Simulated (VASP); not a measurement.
# Tb: which moments are parallel?

Tb (space group P6₃/mmc, No. 194). Collinear spins, r²SCAN+U in VASP. Red arrows stand for moments up, blue ones for moments down; the arrows' direction in space is only a way to draw them. Thin lines mark a cell that repeats in the calculation.

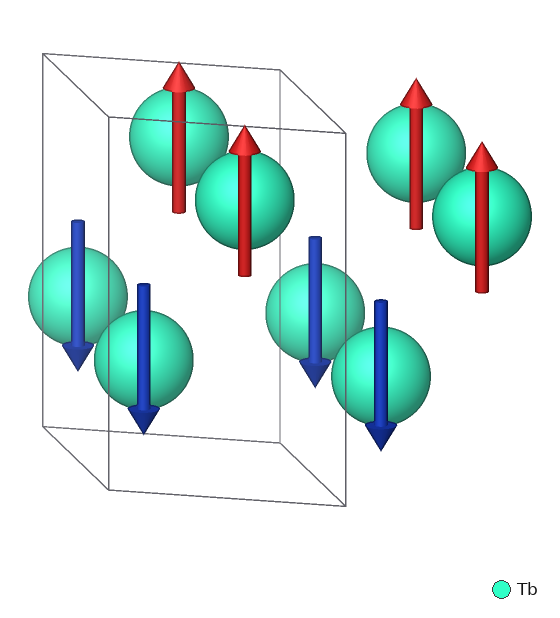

The Tb atoms carry 6.10 μB each, as VASP attributes them to the atoms. Counted once each, as many moments point up as down, so the order is antiferromagnetic; the picture shows some atoms more than once. Seen from any one Tb atom, all six Tb at 3.53 Å are antiparallel; all six Tb at 3.60 Å are parallel; all six Tb at 5.04 Å are antiparallel. One run doesn't tell whether another order has a lower energy.

The run (VASP, SCF and DOS, r2SCAN+U, spin-polarised, Tb, 2 atoms, k-mesh 6×6×3, cutoff 410 eV) took 7.5 min on 1 MPI rank of Intel Xeon Platinum 8259CL at 2.50GHz (Skylake/Cascade Lake), shared host.
